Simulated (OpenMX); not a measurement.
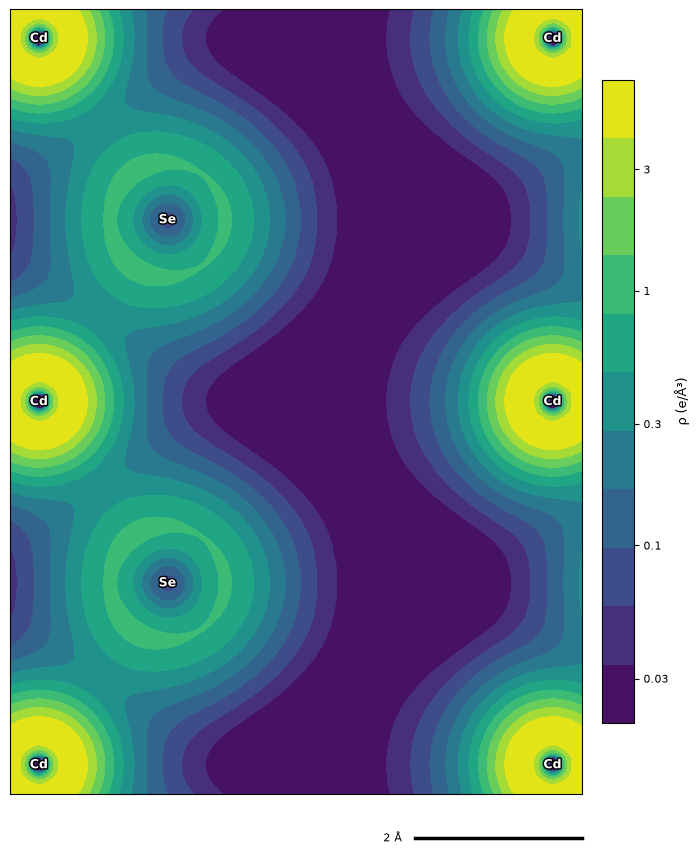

*CdSe. Valence electron density on the (101) plane of the conventional cell.*

Space group F-43m; a structure from a database of computed crystals, not necessarily the ambient phase.

Method: OpenMX Kohn-Sham DFT of a periodic cell, LDA, spin-orbit coupling, OpenMX 2013 LDA set in OpenMX 3.8.5.

The density is the valence pseudo-density of a pseudopotential calculation; it isn't the true density close to the nuclei.

**What do the fields say about this system?**

- The plane passes through Cd and Se nuclei.
- Cd–Se (2.66 Å): ρ at the midpoint is about 0.35 e/Å³.
- Between the atoms the lowest density in this plane is 0.009 e/Å³.

Cost: the OpenMX run behind this (2 atoms in its input) took 6.9 min of wall time on one thread of Arm Neoverse V1. Command: `openmx CdSe.dat -nt 1 > CdSe.std`. The host was shared, so the time is rough.
